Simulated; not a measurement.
**MgH2O2 sheet: optical absorption**

A sheet has no bulk dielectric constant, so the results for MgH2O2 are given per area.

Calculated with an electronic-structure code; DFT, PBE, plane-wave PAW, default files, scalar-relativistic, independent-particle optical response without local fields.

### Step 1. Set-up

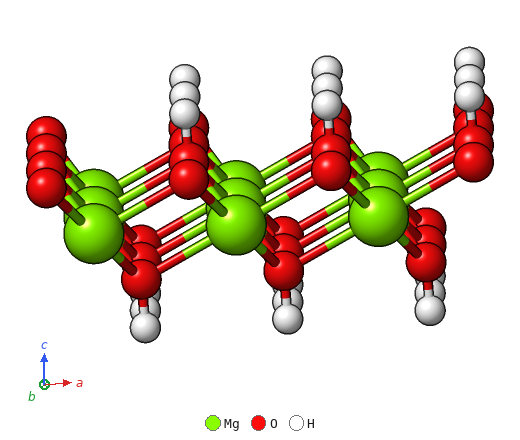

The cell as given, nearly edge on (magnesium green, oxygen red, hydrogen white). 3×3×1 cells are drawn. Some periodic images of atoms are drawn too.

The cell holds 5 atoms: 1 Mg, 2 O and 2 H. Cell: a = 3.148 Å, b = 3.148 Å, c = 31.754 Å, α = 90.0°, β = 90.0°, γ = 60.0°. It derives from MgH2O2. One layer cut from layered MgH2O2. Vacuum lies along c. The height across the vacuum is the one that the program set for its solve, not the one typed.

As a file:

```cif
data_structure
_symmetry_space_group_name_H-M 'P 1'
_symmetry_Int_Tables_number 1
_cell_length_a 3.1480
_cell_length_b 3.1480
_cell_length_c 31.7542
_cell_angle_alpha 90.000
_cell_angle_beta 90.000
_cell_angle_gamma 60.000
_cell_volume 272.52
loop_
_atom_site_label
_atom_site_type_symbol
_atom_site_fract_x
_atom_site_fract_y
_atom_site_fract_z
_atom_site_occupancy
Mg1 Mg 0.33330 0.33330 0.31456 1
O2 O 0.00000 0.00000 0.34747 1
O3 O 0.66660 0.66660 0.28164 1
H4 H 0.97170 0.97170 0.37718 1
H5 H 0.69490 0.69490 0.25194 1
```

### Step 2. Relaxation

Spectra hang on bond lengths, so the cell is first brought to its minimum.

This step: DFT, PBE, plane-wave PAW, default files, scalar-relativistic, relaxation.

input.yaml reads:

```yaml
crystal:
  lattice:
    - [3.148, 0.0, 0.0]
    - [1.574, 2.72624797, 0.0]
    - [0.0, 0.0, 19.9770838]
  atoms:
    - { symbol: Mg, position: [0.3333, 0.3333, 0.5] }
    - { symbol: O, position: [0.0, 0.0, 0.55231831] }
    - { symbol: O, position: [0.6666, 0.6666, 0.44768169] }
    - { symbol: H, position: [0.9717, 0.9717, 0.59954115] }
    - { symbol: H, position: [0.6949, 0.6949, 0.40045885] }
  periodic: [true, true, false]
kpoints:
  mp_grid: { grid: [10, 10, 1] }
scf:
  occupations: { method: fermi_dirac, width: 0.05 }
hamiltonian:
  xc: pbe
  pseudopotentials: { kind: paw }
output:
  forces: true
  stress: true
relax:
  f_tol: 0.02
  max_steps: 50
  cell: {}
```

Launch:

```bash
> dft run input.yaml --threads 4 --pin off --max-ram 8192MiB --backend cpu --events-out ev --progress --plain --runs-dir out
```

Numbers of over 12 decimals in the logs are rounded to 6 here.

The program printed:

```text
Warning: crystal.periodic: the lattice vector that does not repeat stood 0.000° off the slab's normal, 19.977 Å along it as the deck builds it. The run solves the slab on a vector along the normal, 31.754 Å long, with every atom where it was (on the deck's vector they left 16.00 Å outside them, and the widest stretch free of ions among them is 1.05 Å). A fractional position that the run reports is one of the run's ce [...]
crystal.periodic: the lattice vector that does not repeat stood 0.000° off the slab's normal, 19.977 Å along it as the deck builds it. The run solves the slab on a vector along the normal, 31.754 Å long, with every atom where it was (on the deck's vector they left 16.00 Å outside them, and the widest stretch free of ions among them is 1.05 Å). A fractional position that the run reports is one of the run's cell, which [...]
Engine: dft, aarch64-unknown-linux-gnu
Pseudopotentials: kind: paw
Pseudopotential: Mg, paw, valence charge 10, recommended cutoff 420 eV (normal), Mg.paw
Pseudopotential: O, paw, valence charge 6, recommended cutoff 420 eV (normal), O.paw
Pseudopotential: H, paw, valence charge 1, recommended cutoff 420 eV (normal), H.paw
Functional definition: PBE
  parameter kappa = 0.804
  parameter beta = 0.066725
  exchange = pbe_x(kappa = kappa, mu = beta*pi^2/3)
  correlation = pbe_c(beta = beta)
Crystal: 5 atoms, lattice volume = 272.522 Å³
Basis set: ecut = 420 eV, 5279 PW (Γ), exchange–correlation on 48×48×432 points (8 copies of the dense FFT grid, shifted against one another)
Bands: 17, of which v1, the nominal top of the filled ones, is band 12 counted from 1 (11 counted from 0)
Symmetry: 4 space group operations
Space group: C2/m (ITA 12), of the structure as read, at distance tolerance 6.5e-5 Å
k-points: 31 of 100
Non-local potential: Mg, projectors of the file, l = 0: 3, l = 1: 2, l = 2: 1
Non-local potential: O, projectors of the file, l = 0: 2, l = 1: 2, l = 2: 1
Non-local potential: H, projectors of the file, l = 0: 2, l = 1: 1
PAW form: soft (Blöchl's): semilocal exchange-correlation on the pseudo side does not see the compensation charge
PAW one-centre angular grid: Mg, 110 points (default); XC on 64 Gauss nodes
PAW one-centre angular grid: O, 110 points (default); XC on 64 Gauss nodes
PAW one-centre angular grid: H, 110 points (default); XC on 64 Gauss nodes
Initial density: superposition of atomic densities (neutral atoms: chi_scale 0, normalization atom), corrected by the library's trained network
Initial wavefunctions: pseudopotential atomic-orbital guess
Functional: x = pbe(κ = 0.804, μ = 0.219515), c = pbe(β = 0.066725)
SCF iter   1: F=—  HF=-3093.988626 eV  |F-HF|=—  |Δ(HF+E_count)|=         —  Δρ=6.46e-4  dr2=3.22e-3  ethr=1.77e-3  ⟨swp⟩=6.0  Hψ=2946  notcnv=0
preconditioner: auto → Resta (q_TF=auto, 1.820 Å⁻¹)  ε∞=1.4  [insulator: Δε(μ)=3.448 eV  Ē_g=13.436 eV  σ=0.050 eV  W_gap=1.00  n_scr=18 (ndim 8)  ℏωp=9.0 eV  f_vac=0.813  D(μ)=0.00/eV (n_scr^D=0)  ε∞_Penn≈1.4  vacuum switching on, ρ_ref=1.3e-2 e/Å³]
SCF iter   2: F=—  HF=-3093.989221 eV  |F-HF|=—  |Δ(HF+E_count)|=   5.95e-4  Δρ=4.89e-4  dr2=9.50e-4  ethr=1.34e-5  ⟨swp⟩=3.6  Hψ=1357  notcnv=0  defer=27
SCF iter   3: F=—  HF=-3093.989199 eV  |F-HF|=—  |Δ(HF+E_count)|=   2.26e-5  Δρ=4.37e-4  dr2=4.60e-4  ethr=3.96e-6  ⟨swp⟩=2.0  Hψ=824  notcnv=0  defer=27
SCF iter   4: F=—  HF=-3093.989102 eV  |F-HF|=—  |Δ(HF+E_count)|=   9.72e-5  Δρ=5.46e-5  dr2=4.58e-6  ethr=1.92e-6  ⟨swp⟩=2.0  Hψ=806  notcnv=0  defer=27
SCF iter   5: F=—  HF=-3093.989141 eV  |F-HF|=—  |Δ(HF+E_count)|=   3.88e-5  Δρ=1.48e-5  dr2=3.69e-7  ethr=1.91e-8  ⟨swp⟩=2.0  Hψ=872  notcnv=0  defer=31
SCF iter   6: F=-3093.989141 eV  HF=-3093.989141 eV  |F-HF|=5.88e-8  |Δ(HF+E_count)|=   7.44e-7  Δρ=2.68e-6  dr2=3.24e-8  ethr=4.17e-10  ⟨swp⟩=5.7  Hψ=1869  notcnv=0
SCF 1 converged in 6 iterations: F = -3093.989141 eV  dr2 = 3.24e-8
  greatest PAW one-centre occupation: 1.000 electrons in one spin orbital (limit 2), on the Mg atom at site 0 (counted from 0), in its partial waves of l = 0
relax step   1: F+E_penalty+E_count = -3093.98914139 eV  Δ(F+E_penalty+E_count) = +0.000e0 eV  max|allowed force component| = 4.023e-1 eV/Å  Δτ_max = 0.0000 Å  P = +0.970 N/m  Ω = 272.522 Å³  fix = [c, alpha, beta]  reactions: c +0.000 N/m; alpha +0.000, beta +0.000 N/m/rad  (6 SCF iters, dr2 threshold 1.00e-7 eV, accepted)
Crystal: 5 atoms, lattice volume = 275.265 Å³
Basis set: ecut = 420 eV, 5327 PW (Γ), exchange–correlation on 48×48×432 points (8 copies of the dense FFT grid, shifted against one another)
Initial density: handed on by an earlier stage of this run
Initial wavefunctions: those handed on with the density
iter 1 solved again at ethr=2.37e-5 eV; its pass at ethr=3.10e-3 eV (dr2=5.70e-3 eV) is discarded
SCF iter   1: F=—  HF=-3093.999772 eV  |F-HF|=—  |Δ(HF+E_count)|=         —  Δρ=2.19e-3  dr2=5.64e-3  ethr=2.37e-5  ⟨swp⟩=2.0  Hψ=2982  notcnv=0
preconditioner: auto → Resta (q_TF=auto, 1.817 Å⁻¹)  ε∞=1.5  [insulator: Δε(μ)=3.328 eV  Ē_g=13.179 eV  σ=0.050 eV  W_gap=1.00  n_scr=18 (ndim 8)  ℏωp=9.0 eV  f_vac=0.815  D(μ)=0.00/eV (n_scr^D=0)  ε∞_Penn≈1.5  vacuum switching on, ρ_ref=1.3e-2 e/Å³]
SCF iter   2: F=—  HF=-3093.999306 eV  |F-HF|=—  |Δ(HF+E_count)|=   4.66e-4  Δρ=1.02e-3  dr2=8.67e-4  ethr=2.35e-5  ⟨swp⟩=2.2  Hψ=764  notcnv=0
SCF iter   3: F=—  HF=-3093.999516 eV  |F-HF|=—  |Δ(HF+E_count)|=   2.11e-4  Δρ=4.50e-4  dr2=2.39e-4  ethr=3.61e-6  ⟨swp⟩=2.0  Hψ=779  notcnv=0
SCF iter   4: F=—  HF=-3093.999591 eV  |F-HF|=—  |Δ(HF+E_count)|=   7.43e-5  Δρ=1.07e-4  dr2=1.36e-5  ethr=9.95e-7  ⟨swp⟩=2.0  Hψ=738  notcnv=0
SCF iter   5: F=-3093.999597 eV  HF=-3093.999596 eV  |F-HF|=2.87e-7  |Δ(HF+E_count)|=   5.66e-6  Δρ=1.52e-5  dr2=3.90e-7  ethr=2.08e-9  ⟨swp⟩=3.8  Hψ=2335  notcnv=0
SCF 2 converged in 5 iterations: F = -3093.999597 eV  dr2 = 3.90e-7
relax step   2: F+E_penalty+E_count = -3093.99959672 eV  Δ(F+E_penalty+E_count) = -1.046e-2 eV  max|allowed force component| = 1.009e-1 eV/Å  Δτ_max = 0.0355 Å  P = +0.553 N/m  Ω = 275.265 Å³  energy of the carried Pulay correction = -2.087e-3 eV  fix = [c, alpha, beta]  reactions: c +0.000 N/m; alpha -0.000, beta -0.000 N/m/rad  (5 SCF iters, dr2 threshold 5.00e-7 eV, accepted)
Crystal: 5 atoms, lattice volume = 279.400 Å³
Basis set: ecut = 420 eV, 5507 PW (Γ), exchange–correlation on 48×48×432 points (8 copies of the dense FFT grid, shifted against one another)
iter 1 solved again at ethr=7.18e-5 eV; its pass at ethr=3.10e-3 eV (dr2=1.72e-2 eV) is discarded
SCF iter   1: F=—  HF=-3093.999824 eV  |F-HF|=—  |Δ(HF+E_count)|=         —  Δρ=4.19e-3  dr2=1.69e-2  ethr=7.18e-5  ⟨swp⟩=2.1  Hψ=3284  notcnv=0
preconditioner: auto → Resta (q_TF=auto, 1.812 Å⁻¹)  ε∞=1.5  [insulator: Δε(μ)=3.223 eV  Ē_g=13.003 eV  σ=0.050 eV  W_gap=1.00  n_scr=18 (ndim 8)  ℏωp=8.9 eV  f_vac=0.814  D(μ)=0.00/eV (n_scr^D=0)  ε∞_Penn≈1.5  vacuum switching on, ρ_ref=1.2e-2 e/Å³]
SCF iter   2: F=—  HF=-3094.002544 eV  |F-HF|=—  |Δ(HF+E_count)|=   2.72e-3  Δρ=2.13e-3  dr2=3.71e-3  ethr=7.03e-5  ⟨swp⟩=2.0  Hψ=830  notcnv=0
SCF iter   3: F=—  HF=-3094.003870 eV  |F-HF|=—  |Δ(HF+E_count)|=   1.33e-3  Δρ=9.69e-4  dr2=9.35e-4  ethr=1.55e-5  ⟨swp⟩=2.1  Hψ=727  notcnv=0
SCF iter   4: F=—  HF=-3094.004298 eV  |F-HF|=—  |Δ(HF+E_count)|=   4.28e-4  Δρ=6.63e-5  dr2=8.50e-6  ethr=3.89e-6  ⟨swp⟩=2.1  Hψ=748  notcnv=0
SCF iter   5: F=—  HF=-3094.004329 eV  |F-HF|=—  |Δ(HF+E_count)|=   3.11e-5  Δρ=1.06e-5  dr2=3.14e-7  ethr=2.08e-9  ⟨swp⟩=4.2  Hψ=2346  notcnv=0
SCF iter   6: F=-3094.004329 eV  HF=-3094.004329 eV  |F-HF|=5.78e-9  |Δ(HF+E_count)|=   5.73e-8  Δρ=2.59e-6  dr2=1.58e-8  ethr=1.31e-9  ⟨swp⟩=3.0  Hψ=1896  notcnv=0
SCF 3 converged in 6 iterations: F = -3094.004329 eV  dr2 = 1.58e-8
relax step   3: F+E_penalty+E_count = -3094.00432886 eV  Δ(F+E_penalty+E_count) = -4.732e-3 eV  max|allowed force component| = 2.840e-1 eV/Å  Δτ_max = 0.0868 Å  P = -0.235 N/m  Ω = 279.400 Å³  energy of the carried Pulay correction = -5.192e-3 eV  fix = [c, alpha, beta]  reactions: c -0.000 N/m; alpha +0.000, beta +0.000 N/m/rad  (6 SCF iters, dr2 threshold 5.00e-7 eV, accepted)
[...]
relax step   4: F+E_penalty+E_count = -3094.00248194 eV  Δ(F+E_penalty+E_count) = +1.847e-3 eV  max|allowed force component| = 3.971e-1 eV/Å  Δτ_max = 0.0387 Å  P = -0.405 N/m  Ω = 280.942 Å³  energy of the carried Pulay correction = -6.338e-3 eV  fix = [c, alpha, beta]  (6 SCF iters, dr2 threshold 5.00e-7 eV, rejected (line search))
[...]
relax step   5: F+E_penalty+E_count = -3094.00855582 eV  Δ(F+E_penalty+E_count) = -4.227e-3 eV  max|allowed force component| = 3.549e-2 eV/Å  Δτ_max = 0.0189 Å  P = -0.159 N/m  Ω = 279.110 Å³  energy of the carried Pulay correction = -4.976e-3 eV  fix = [c, alpha, beta]  reactions: c -0.000 N/m; alpha +0.000, beta +0.000 N/m/rad  (8 SCF iters, accepted)
[...]
relax step   6: F+E_penalty+E_count = -3094.00962786 eV  Δ(F+E_penalty+E_count) = -1.072e-3 eV  max|allowed force component| = 1.433e-3 eV/Å  Δτ_max = 0.0129 Å  P = -0.016 N/m  Ω = 278.429 Å³  energy of the carried Pulay correction = -4.467e-3 eV  fix = [c, alpha, beta]  reactions: c -0.000 N/m; alpha +0.000, beta +0.000 N/m/rad  (5 SCF iters, dr2 threshold 1.15e-7 eV, accepted)
[...]
relax step   7: F+E_penalty+E_count = -3094.01469052 eV  Δ(F+E_penalty+E_count) = -5.063e-3 eV  max|allowed force component| = 1.502e-3 eV/Å  Δτ_max = 0.0000 Å  P = +0.092 N/m  Ω = 278.429 Å³  fix = [c, alpha, beta]  reactions: c +0.000 N/m; alpha -0.000, beta -0.000 N/m/rad  stress off target by 1.17e-1 N/m on what of the cell is left free  SCF on the basis re-selected at this cell (its energy is not comparable with the rows above)  (6 SCF iters)
[...]
relax step   8: F+E_penalty+E_count = -3094.01439998 eV  Δ(F+E_penalty+E_count) = +2.905e-4 eV  max|allowed force component| = 8.419e-4 eV/Å  Δτ_max = 0.0024 Å  P = +0.012 N/m  Ω = 278.897 Å³  energy of the carried Pulay correction = -3.500e-4 eV  fix = [c, alpha, beta]  reactions: c +0.000 N/m; alpha -0.000, beta -0.000 N/m/rad  (5 SCF iters, dr2 threshold 1.74e-8 eV, accepted)
iter 1 solved again at ethr=1.09e-7 eV; its pass at ethr=3.10e-3 eV (dr2=2.63e-5 eV) is discarded
SCF iter   1: F=—  HF=-3094.014526 eV  |F-HF|=—  |Δ(HF+E_count)|=         —  Δρ=1.87e-5  dr2=4.32e-8  ethr=1.09e-7  ⟨swp⟩=4.6  Hψ=4652  notcnv=0
preconditioner: auto → Resta (q_TF=auto, 1.813 Å⁻¹)  ε∞=1.5  [insulator: Δε(μ)=3.363 eV  Ē_g=13.105 eV  σ=0.050 eV  W_gap=1.00  n_scr=18 (ndim 8)  ℏωp=8.9 eV  f_vac=0.814  D(μ)=0.00/eV (n_scr^D=0)  ε∞_Penn≈1.5  vacuum switching on, ρ_ref=1.2e-2 e/Å³]
SCF iter   2: F=—  HF=-3094.014697 eV  |F-HF|=—  |Δ(HF+E_count)|=   1.71e-4  Δρ=9.37e-6  dr2=1.63e-8  ethr=1.80e-10  ⟨swp⟩=3.0  Hψ=1072  notcnv=0
SCF iter   3: F=—  HF=-3094.014763 eV  |F-HF|=—  |Δ(HF+E_count)|=   6.60e-5  Δρ=4.05e-6  dr2=2.60e-9  ethr=6.79e-11  ⟨swp⟩=2.2  Hψ=773  notcnv=0
SCF iter   4: F=—  HF=-3094.014792 eV  |F-HF|=—  |Δ(HF+E_count)|=   2.89e-5  Δρ=2.16e-7  dr2=8.87e-11  ethr=1.08e-11  ⟨swp⟩=2.3  Hψ=956  notcnv=0
SCF iter   5: F=-3094.014792 eV  HF=-3094.014792 eV  |F-HF|=2.70e-8  |Δ(HF+E_count)|=   1.62e-7  Δρ=5.90e-8  dr2=9.61e-12  ethr=1.00e-12  ⟨swp⟩=7.2  Hψ=2494  notcnv=0
SCF 9 converged in 5 iterations: F = -3094.014792 eV  dr2 = 9.61e-12
relax step   9: F+E_penalty+E_count = -3094.01479179 eV  Δ(F+E_penalty+E_count) = -3.918e-4 eV  max|allowed force component| = 8.400e-4 eV/Å  Δτ_max = 0.0000 Å  P = +0.015 N/m  Ω = 278.897 Å³  fix = [c, alpha, beta]  reactions: c +0.000 N/m; alpha -0.000, beta -0.000 N/m/rad  stress off target by 2.14e-2 N/m on what of the cell is left free  SCF on the basis re-selected at this cell (its energy is not comparable with the rows above)  (5 SCF iters)
basis re-selected at this cell: Δ(F+E_penalty+E_count) = -3.918e-4 eV, ΔP = +0.003 N/m vs the last step (what re-selecting the basis moved, of the pressure what is left beyond the Pulay correction that the steps carried, after the strain that the cell walked since its last selection, with what the two solves' SCF thresholds leave and, on support functions, any second-order correction that the steps lacked; it is no m [...]
SCF converged after 5 iterations
Free energy (F): -3094.014792 eV
Harris-Foulkes:  -3094.014792 eV  (|F-HF|=2.70e-8)
Internal energy: -3094.014792 eV  (E = F + TS)
E sigma→0 (E₀):  -3094.014792 eV
Fermi energy:    -2.843783 eV
--- Per-component energies (eV) ---
  E_band       = -583.599296
  E_kinetic    = 458.059056
  E_local      = -42609.322644  (includes V_loc(G=0)·N_el)
  E_nonlocal   = 194.723859
  E_hartree    = 20862.270167
  E_xc         = -195.540533
  E_vxc        = -250.117272  (∫ρ·V_xc dr)
  E_paw        = -610.474185  (= ΣΔE_a)
  E_vpaw       = -101.485469  (= ΣTr[D̂ρ^β])
  E_aug_tail   = 0.002479  (compensation charges beyond the density's cutoff)
  E_ewald      = 18806.267009
  E_smearing   = -0.000000  (= −TS)
  E_closure    = -0.000000  (closes the sum)
  Σ components = -3094.014792   (vs F -3094.014792, Δ=0.00e0)
--- Forces (eV/Å), atoms counted from 1 ---
  atom   1  Mg    -0.00000000     0.00000000    -0.00000000
  atom   2  O     -0.00009225    -0.00005326     0.00083998
  atom   3  O      0.00009225     0.00005326    -0.00083998
  atom   4  H      0.00017670     0.00010202    -0.00040908
  atom   5  H     -0.00017670    -0.00010202     0.00040908
  max |Σ_I F_I| component: 5.42e-20 eV/Å
--- 2D stress c σ (N/m, compression-positive) ---
        0.012163      -0.005326      -0.000000
       -0.005326       0.018314       0.000000
       -0.000000       0.000000       0.000000
  P = ½ c Tr σ = 0.0152 N/m
--- Relaxed structure (7 steps of the walk, 6 accepted, 2 SCFs on fresh bases) ---
  F+E_penalty+E_count = -3094.01479179 eV   max|allowed force component| = 8.400e-4 eV/Å   (the final SCF, on the basis selected at the relaxed cell)
  cell:  # Å, volume = 278.8966 Å³
    - [3.184808, 0.000346175, 0]
    - [1.592704, 2.757951, 0]
    - [0, 0, 31.754168]
  atoms:
    - { symbol: Mg, position: [0.333300, 0.333300, 0.314558] }
    - { symbol: O, position: [-1.849330465766995e-5, -1.8493304657670504e-5, 0.347137] }
    - { symbol: O, position: [0.666618, 0.666618, 0.281980] }
    - { symbol: H, position: [0.999901, 0.999901, 0.377492] }
    - { symbol: H, position: [0.666699, 0.666699, 0.251625] }
```

Wall time 12 s (4 threads of Arm Neoverse V2, shared host); peak memory 0.58 GiB.

With the open boundary the program solves in a cell lengthened to 31.8 Å along the normal; volumes below are of that cell.

Relaxation path:

```csv
step,energy less that of the first step (eV),largest force component (eV/Å),volume (Å³)
1,0.0000,0.4023,272.52
2,-0.0105,0.1009,275.27
3,-0.0152,0.2840,279.40
4,-0.0133,0.3971,280.94
5,-0.0194,0.0355,279.11
6,-0.0205,0.0014,278.43
7*,-0.0255,0.0015,278.43
8,-0.0253,0.0008,278.90
9*,-0.0257,0.0008,278.90
```

Relaxation steps marked * repeat the geometry before them on a plane-wave basis chosen anew for their cell, so energy and pressure can jump there. Relaxation step 4 was tried and not accepted.

Forces are held to the 4 operations that the run works with; a distortion that breaks them can't arise in this run.

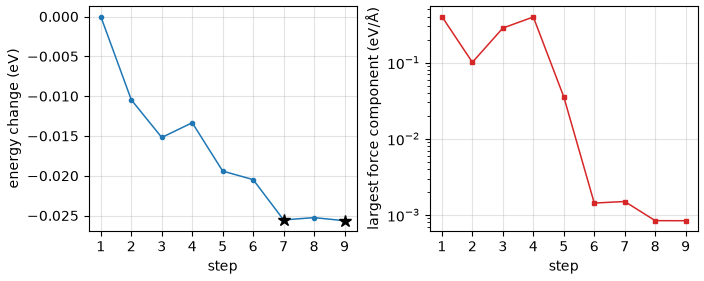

Energy and largest force along the relaxation. Stars mark steps on a basis chosen anew.

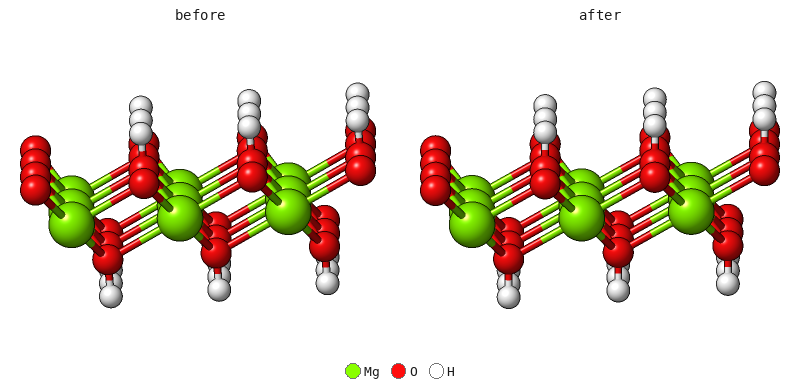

Before and after, at one scale.

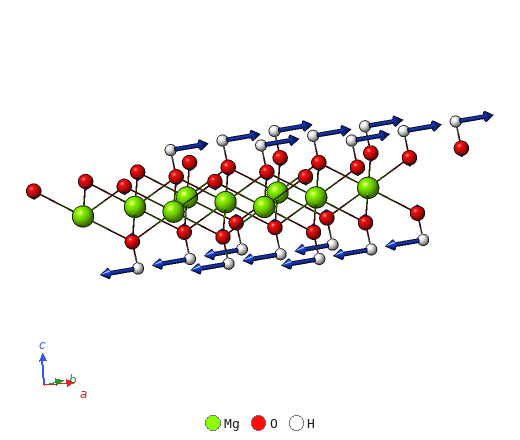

Displacements in the relaxation, exaggerated, measured against the changing cell; the longest in the cell stands for 0.16 Å. 3×3×1 cells are drawn. Some periodic images of atoms are drawn too.

```csv
cell as run,before,after,change
a (Å),3.148,3.185,+1.2 %
b (Å),3.148,3.185,+1.2 %
γ (°),60.00,59.99,-0.0 %
```

The atoms that moved most (Å, along periodic axes as changes of fractional coordinates times the final cell, across vacuum about the mean position):

```csv
atom,dx,dy,dz,length
H4,0.135,0.078,0.010,0.156
H5,-0.135,-0.078,-0.010,0.156
O3,0.000,0.000,0.011,0.011
O2,0.000,0.000,-0.011,0.011
```

The relaxation ends with a largest force component of 8.4e-4 eV/Å.

(Part 1 of 2 ends here.)

[Logs are printed without paths, hosts, clocks, repeated set-up lines and the standing remarks that a program may print on its own settings, such as how far it seeks lower states.]

[Hosts, paths, dates, database ids (printed as entryN), source tags and the programs' standing remarks are cut or masked in the printed files.]
